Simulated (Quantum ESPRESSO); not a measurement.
# BN: band edges, effective masses and transport, part 2 of 5

Aim: where do the bands of BN have their extrema, how heavy are electrons and holes, and what Seebeck coefficient follows?

Quantum ESPRESSO 7.5; DFT LDA, scalar-relativistic, plane waves, GBRV ultrasoft pseudopotentials.

So far, gap on the ground-state mesh (eV): step 2 (a first look on a coarse mesh) 3.62.

## 3. Relaxation

Gaps and masses hang on the geometry, which is therefore relaxed at this level first.

The input, relax.in:

```
&control
   calculation = 'vc-relax'
   prefix = 'x'
   outdir = './tmp'
   pseudo_dir = './pseudo'
   tprnfor = .true.
   tstress = .true.
   forc_conv_thr = 2.0d-05
   etot_conv_thr = 1.0d-07
   nstep = 40
/
&system
   ibrav = 0
   nat = 2
   ntyp = 2
   ecutwfc = 45.0
   ecutrho = 270.0
   occupations = 'fixed'
   nbnd = 6
/
&electrons
   conv_thr = 1.0d-11
   mixing_beta = 0.7
   electron_maxstep = 100
/
&ions
/
&cell
   press_conv_thr = 0.1
/
ATOMIC_SPECIES
 B      10.8100  B.upf
 N      14.0070  N.upf
CELL_PARAMETERS angstrom
     0.000000000    3.495316000    2.166091000
     1.251632000    0.000000000    2.166091000
     1.251632000    3.495316000    0.000000000
ATOMIC_POSITIONS crystal
 B      0.000049000   0.000049000   0.999951000
 N      0.666651000   0.666651000   0.333349000
K_POINTS automatic
 10 10 10 0 0 0
```

The run is started by

```
$ OMP_NUM_THREADS=1 mpirun -n 4 pw.x -nk 4 -in relax.in > relax.out
```

What it wrote:

```text
[banner, memory and clock lines left out]
Program PWSCF v.7.5

     Message from routine setup:
     using ibrav=0 with symmetry is DISCOURAGED, use correct ibrav instead

     G-vector sticks info

     bravais-lattice index     =            0
     lattice parameter (alat)  =       7.7707  a.u.
     unit-cell volume          =     127.8988 (a.u.)^3
     number of atoms/cell      =            2
     number of atomic types    =            2
     number of electrons       =         8.00
     number of Kohn-Sham states=            6
     kinetic-energy cutoff     =      45.0000  Ry
     charge density cutoff     =     270.0000  Ry
     scf convergence threshold =      1.0E-11
     mixing beta               =       0.7000
     number of iterations used =            8  plain     mixing
     energy convergence thresh.=      1.0E-07
     force convergence thresh. =      2.0E-05
     press convergence thresh. =      1.0E-01
     Exchange-correlation= SLA  PZ   NOGX NOGC
                           (   1   1   0   0   0   0   0)
     nstep                     =           40

     celldm(1)=   7.770701  celldm(2)=   0.000000  celldm(3)=   0.000000
     celldm(4)=   0.000000  celldm(5)=   0.000000  celldm(6)=   0.000000

     crystal axes: (cart. coord. in units of alat)
               a(1) = (   0.000000   0.850012   0.526763 )
               a(2) = (   0.304379   0.000000   0.526763 )
               a(3) = (   0.304379   0.850012   0.000000 )

     reciprocal axes: (cart. coord. in units 2 pi/alat)
               b(1) = ( -1.642686  0.588227  0.949193 )
               b(2) = (  1.642686 -0.588227  0.949193 )
               b(3) = (  1.642686  0.588227 -0.949193 )

     PseudoPot. # 1 for B  read from file:
     ./pseudo/B.upf
     Pseudo is Ultrasoft + core correction, Zval =  3.0
     Using radial grid of  781 points,  4 beta functions with:
                l(1) =   0
                l(2) =   0
                l(3) =   1
                l(4) =   1
     Q(r) pseudized with  8 coefficients,  rinner =    1.100   1.100   1.100

     PseudoPot. # 2 for N  read from file:
     ./pseudo/N.upf
     Pseudo is Ultrasoft + core correction, Zval =  5.0
     Using radial grid of  729 points,  4 beta functions with:
                l(1) =   0
                l(2) =   0
                l(3) =   1
                l(4) =   1
     Q(r) pseudized with  8 coefficients,  rinner =    0.900   0.900   0.900

     atomic species   valence    mass     pseudopotential
     B                 3.00    10.81000     B ( 1.00)
     N                 5.00    14.00700     N ( 1.00)

      4 Sym. Ops. (no inversion) found

   Cartesian axes

     site n.     atom                  positions (alat units)
         1        B      tau(   1) = (   0.3043795   0.8500121   0.0000516  )
         2        N      tau(   2) = (   0.3043795   0.8500121   0.7023343  )

     number of k points=   171

     Number of k-points >= 100: set verbosity='high' to print them.

     Dense  grid:     9671 G-vectors     FFT dimensions: (  45,  25,  40)

     Smooth grid:     5183 G-vectors     FFT dimensions: (  36,  24,  30)

     Initial potential from superposition of free atoms

     starting charge       7.9998, renormalised to       8.0000
     Starting wfcs are    8 randomized atomic wfcs

     per-process dynamical memory:    15.7 Mb

     Self-consistent Calculation

     iteration #  1     ecut=    45.00 Ry     beta= 0.70
     Davidson diagonalization with overlap
     ethr =  1.00E-02,  avg # of iterations =  2.7

     total energy              =     -26.59345310 Ry
     estimated scf accuracy    <       0.40242883 Ry

     iteration #  2     ecut=    45.00 Ry     beta= 0.70
     Davidson diagonalization with overlap
     ethr =  5.03E-03,  avg # of iterations =  2.0

     total energy              =     -26.69660406 Ry
     estimated scf accuracy    <       0.19804214 Ry

     iteration #  3     ecut=    45.00 Ry     beta= 0.70
     Davidson diagonalization with overlap
     ethr =  2.48E-03,  avg # of iterations =  1.7

     total energy              =     -26.73231598 Ry
     estimated scf accuracy    <       0.00143090 Ry

     iteration #  4     ecut=    45.00 Ry     beta= 0.70
     Davidson diagonalization with overlap
     ethr =  1.79E-05,  avg # of iterations =  5.7

     total energy              =     -26.73323421 Ry
     estimated scf accuracy    <       0.00059948 Ry

     iteration #  5     ecut=    45.00 Ry     beta= 0.70
     Davidson diagonalization with overlap
     ethr =  7.49E-06,  avg # of iterations =  2.3

     total energy              =     -26.73336295 Ry
     estimated scf accuracy    <       0.00002241 Ry

     iteration #  6     ecut=    45.00 Ry     beta= 0.70
     Davidson diagonalization with overlap
     ethr =  2.80E-07,  avg # of iterations =  2.2

     total energy              =     -26.73336415 Ry
     estimated scf accuracy    <       0.00000192 Ry

     iteration #  7     ecut=    45.00 Ry     beta= 0.70
     Davidson diagonalization with overlap
     ethr =  2.40E-08,  avg # of iterations =  2.1

     total energy              =     -26.73336462 Ry
     estimated scf accuracy    <          3.0E-09 Ry

     iteration #  8     ecut=    45.00 Ry     beta= 0.70
     Davidson diagonalization with overlap
     ethr =  3.78E-11,  avg # of iterations =  4.2

     total energy              =     -26.73336463 Ry
     estimated scf accuracy    <          6.9E-10 Ry

     iteration #  9     ecut=    45.00 Ry     beta= 0.70
     Davidson diagonalization with overlap
     ethr =  8.57E-12,  avg # of iterations =  1.3

     total energy              =     -26.73336463 Ry
     estimated scf accuracy    <          1.4E-10 Ry

     iteration # 10     ecut=    45.00 Ry     beta= 0.70
     Davidson diagonalization with overlap
     ethr =  1.78E-12,  avg # of iterations =  2.1

     total energy              =     -26.73336463 Ry
     estimated scf accuracy    <          1.1E-11 Ry

     iteration # 11     ecut=    45.00 Ry     beta= 0.70
     Davidson diagonalization with overlap
     ethr =  1.39E-13,  avg # of iterations =  1.2

     End of self-consistent calculation

     Number of k-points >= 100: set verbosity='high' to print the bands.

     highest occupied, lowest unoccupied level (ev):     3.9885    7.6891

!    total energy              =     -26.73336463 Ry
     estimated scf accuracy    <          2.4E-12 Ry

     The total energy is the sum of the following terms:
     one-electron contribution =     -10.10482457 Ry
     hartree contribution      =       8.98860634 Ry
     xc contribution           =      -8.39760770 Ry
[...]
-0.00000000  -0.00000009  -0.00000000           -0.00       -0.01       -0.00
  -0.00000000   0.00000000  -0.00000026           -0.00        0.00       -0.04

     Energy error            =      1.5E-08 Ry
     Gradient error          =      9.8E-07 Ry/Bohr
     Cell gradient error     =      5.4E-02 kbar

     bfgs converged in  14 scf cycles and  13 bfgs steps
     (criteria: energy <  1.0E-07 Ry, force <  2.0E-05 Ry/Bohr, cell <  1.0E-01 kbar)

     End of BFGS Geometry Optimization

     Final enthalpy           =     -26.7339549215 Ry

     File ./tmp/x.bfgs deleted, as requested
Begin final coordinates
     new unit-cell volume =    118.16524 a.u.^3 (    17.51028 Ang^3 )
     density =      2.35345 g/cm^3

CELL_PARAMETERS (angstrom)
   0.000000000   3.257937798   2.155669083
   1.246631953  -0.000000000   2.155669083
   1.246631953   3.257937798  -0.000000000

ATOMIC_POSITIONS (crystal)
B                0.0001333081        0.0001333081        0.9998666919
N                0.6665666919        0.6665666919        0.3334333081
End final coordinates

     Writing config-only to output data dir ./tmp/x.save/ :
     XML data file

     Final scf calculation at the relaxed structure.
     The G-vectors are recalculated for the final unit cell
     Results may differ from those at the preceding step.

     G-vector sticks info

     bravais-lattice index     =            0
     lattice parameter (alat)  =       7.7707  a.u.
     unit-cell volume          =     118.1652 (a.u.)^3
     number of atoms/cell      =            2
     number of atomic types    =            2
     number of electrons       =         8.00
     number of Kohn-Sham states=            6
     kinetic-energy cutoff     =      45.0000  Ry
     charge density cutoff     =     270.0000  Ry
     scf convergence threshold =      1.8E-13
     mixing beta               =       0.7000
     number of iterations used =            8  plain     mixing
     press convergence thresh. =      1.0E-01
     Exchange-correlation= SLA  PZ   NOGX NOGC
                           (   1   1   0   0   0   0   0)

     celldm(1)=   7.770701  celldm(2)=   0.000000  celldm(3)=   0.000000
     celldm(4)=   0.000000  celldm(5)=   0.000000  celldm(6)=   0.000000

     crystal axes: (cart. coord. in units of alat)
               a(1) = (   0.000000   0.792285   0.524229 )
               a(2) = (   0.303164  -0.000000   0.524229 )
               a(3) = (   0.303164   0.792285  -0.000000 )

     reciprocal axes: (cart. coord. in units 2 pi/alat)
               b(1) = ( -1.649275  0.631086  0.953782 )
               b(2) = (  1.649275 -0.631086  0.953782 )
               b(3) = (  1.649275  0.631086 -0.953782 )

     PseudoPot. # 1 for B  read from file:
     ./pseudo/B.upf
     Pseudo is Ultrasoft + core correction, Zval =  3.0
     Using radial grid of  781 points,  4 beta functions with:
                l(1) =   0
                l(2) =   0
                l(3) =   1
                l(4) =   1
     Q(r) pseudized with  8 coefficients,  rinner =    1.100   1.100   1.100

     PseudoPot. # 2 for N  read from file:
     ./pseudo/N.upf
     Pseudo is Ultrasoft + core correction, Zval =  5.0
     Using radial grid of  729 points,  4 beta functions with:
                l(1) =   0
                l(2) =   0
                l(3) =   1
                l(4) =   1
     Q(r) pseudized with  8 coefficients,  rinner =    0.900   0.900   0.900

     atomic species   valence    mass     pseudopotential
     B                 3.00    10.81000     B ( 1.00)
     N                 5.00    14.00700     N ( 1.00)

      4 Sym. Ops. (no inversion) found

   Cartesian axes

     site n.     atom                  positions (alat units)
         1        B      tau(   1) = (   0.3031635   0.7922851   0.0001398  )
         2        N      tau(   2) = (   0.3031635   0.7922851   0.6988667  )

     number of k points=   171

     Number of k-points >= 100: set verbosity='high' to print them.

     Dense  grid:     8877 G-vectors     FFT dimensions: (  40,  25,  36)

     Smooth grid:     4793 G-vectors     FFT dimensions: (  32,  24,  30)

     Initial potential from superposition of free atoms

     starting charge       7.9998, renormalised to       8.0000
     Starting wfcs are    8 randomized atomic wfcs

     per-process dynamical memory:    14.8 Mb

     Self-consistent Calculation

[...]
c_bands:  1 eigenvalues not converged
     c_bands:  1 eigenvalues not converged
     c_bands:  1 eigenvalues not converged
     c_bands:  1 eigenvalues not converged
     c_bands:  1 eigenvalues not converged
     c_bands:  1 eigenvalues not converged
[...]
total energy              =     -26.73302153 Ry
[...]
iteration #  4     ecut=    45.00 Ry     beta= 0.70
     Davidson diagonalization with overlap
     ethr =  1.55E-05,  avg # of iterations =  4.4

     total energy              =     -26.73376592 Ry
     estimated scf accuracy    <       0.00043095 Ry

     iteration #  5     ecut=    45.00 Ry     beta= 0.70
     Davidson diagonalization with overlap
     ethr =  5.39E-06,  avg # of iterations =  2.1

     total energy              =     -26.73386293 Ry
     estimated scf accuracy    <       0.00002991 Ry

     iteration #  6     ecut=    45.00 Ry     beta= 0.70
     Davidson diagonalization with overlap
     ethr =  3.74E-07,  avg # of iterations =  1.4

     total energy              =     -26.73386561 Ry
     estimated scf accuracy    <       0.00000120 Ry

     iteration #  7     ecut=    45.00 Ry     beta= 0.70
     Davidson diagonalization with overlap
     ethr =  1.50E-08,  avg # of iterations =  2.3

     total energy              =     -26.73386606 Ry
     estimated scf accuracy    <       0.00000001 Ry

     iteration #  8     ecut=    45.00 Ry     beta= 0.70
     Davidson diagonalization with overlap
     ethr =  1.71E-10,  avg # of iterations =  2.6

     total energy              =     -26.73386607 Ry
     estimated scf accuracy    <          2.6E-09 Ry

     iteration #  9     ecut=    45.00 Ry     beta= 0.70
     Davidson diagonalization with overlap
     ethr =  3.25E-11,  avg # of iterations =  2.0

     total energy              =     -26.73386607 Ry
     estimated scf accuracy    <          2.3E-11 Ry

     iteration # 10     ecut=    45.00 Ry     beta= 0.70
     Davidson diagonalization with overlap
     ethr =  2.82E-13,  avg # of iterations =  3.4

     total energy              =     -26.73386607 Ry
     estimated scf accuracy    <          2.0E-12 Ry

     iteration # 11     ecut=    45.00 Ry     beta= 0.70
     Davidson diagonalization with overlap
     ethr =  1.00E-13,  avg # of iterations =  1.0

     End of self-consistent calculation

     Number of k-points >= 100: set verbosity='high' to print the bands.

     highest occupied, lowest unoccupied level (ev):     4.9312    8.2569

!    total energy              =     -26.73386607 Ry
     estimated scf accuracy    <          5.4E-14 Ry

     The total energy is the sum of the following terms:
     one-electron contribution =      -7.46366734 Ry
     hartree contribution      =       7.91307929 Ry
     xc contribution           =      -8.42214904 Ry
     ewald contribution        =     -18.76112898 Ry

     convergence has been achieved in  11 iterations

     Forces acting on atoms (cartesian axes, Ry/au):

     atom    1 type  1   force =     0.00000000    0.00000000    0.00000111
     atom    2 type  2   force =    -0.00000000   -0.00000000   -0.00000111

     Total force =     0.000002     Total SCF correction =     0.000000

     Computing stress (Cartesian axis) and pressure

          total   stress  (Ry/bohr**3)                   (kbar)     P=        0.78
   0.00000436  -0.00000000   0.00000000            0.64       -0.00        0.00
   0.00000000   0.00000700  -0.00000000            0.00        1.03       -0.00
  -0.00000000   0.00000000   0.00000452           -0.00        0.00        0.67

     XML data file, charge density, pseudopotentials, collected wavefunctions
```

It took 36 s on 4 MPI ranks of Intel Xeon Platinum 8488C (Sapphire Rapids), shared host; peak memory 0.08 GiB; 2.4 min of CPU time.

Step by step:

| step | energy less that of the first step (eV) | largest force (eV/Å) | volume (Å³) |
| --- | --- | --- | --- |
| 1 | 0.0000 | 0.0106 | 18.95 |
| 2 | -0.0012 | 0.0093 | 18.62 |
| 3 | -0.0028 | 0.0014 | 18.72 |
| 4 | -0.0031 | 0.0006 | 18.69 |
| 5 | -0.0034 | 0.0001 | 18.65 |
| 6 | -0.0039 | 0.0008 | 18.58 |
| 7 | -0.0046 | 0.0006 | 18.47 |
| 8 | -0.0056 | 0.0015 | 18.30 |
| 9 | -0.0068 | 0.0026 | 18.06 |
| 10 | -0.0079 | 0.0051 | 17.68 |
| 11 | -0.0080 | 0.0105 | 17.47 |
| 12 | -0.0080 | 0.0063 | 17.51 |
| 13 | -0.0080 | 0.0037 | 17.52 |
| 14 | -0.0080 | 0.0000 | 17.51 |
| 15 | -0.0068 | 0.0000 | 17.51 |

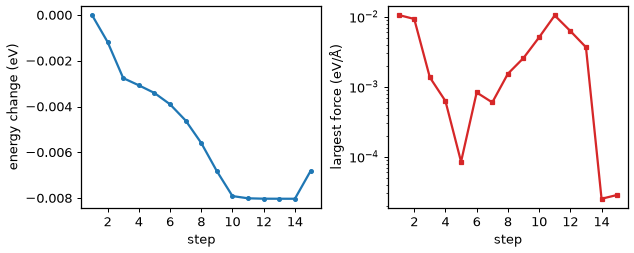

Energy and largest force along the relaxation.

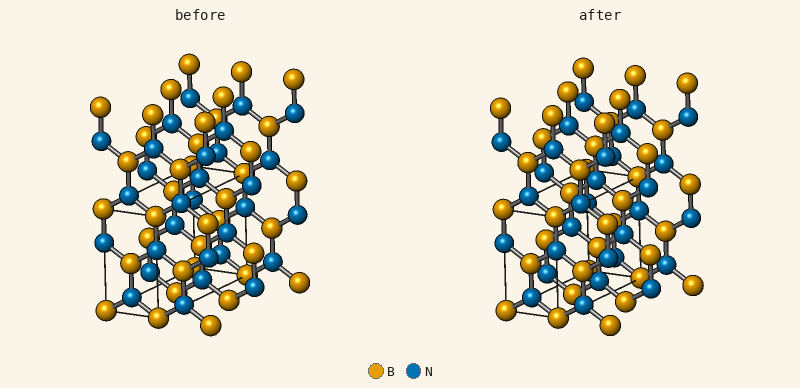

The structure before and after the relaxation, drawn at the same scale.

```csv
"conventional cell, symmetrised",before,after,change
a (Å),2.503,2.493,-0.4 %
b (Å),6.991,6.516,-6.8 %
c (Å),4.332,4.311,-0.5 %
volume (Å³/atom),9.48,8.76,-7.6 %
```

Final coordinates:

```xyz
2
Lattice="0.0000 3.2579 2.1557 1.2466 0.0000 2.1557 1.2466 3.2579 0.0000" Properties=species:S:1:pos:R:3 pbc="T T T"
B     1.2466    3.2579    0.0006
N     1.2466    3.2579    2.8738
```

This step gave:

| Item | Value |
| --- | --- |
| free energy | -363.7328 eV |
| energy per atom | -181.8664 eV |
| volume per atom | 8.755 Å³ |
| pressure | 0.078 GPa |
| gap on the ground-state mesh | 3.326 eV |

The relaxation ends with a largest force of 2.9e-5 eV/Å.

(Continued in part 3 of 5.)

[Launcher and loader lines and one remark on files are left out of these logs.]

[Logs are printed without paths, hosts, clocks, repeated set-up lines and the standing remarks that a program may print on its own settings, such as how far it seeks lower states.]

[Hosts, paths, dates, database ids (printed as entryN), source tags and the programs' standing remarks are cut or masked in the printed files.]
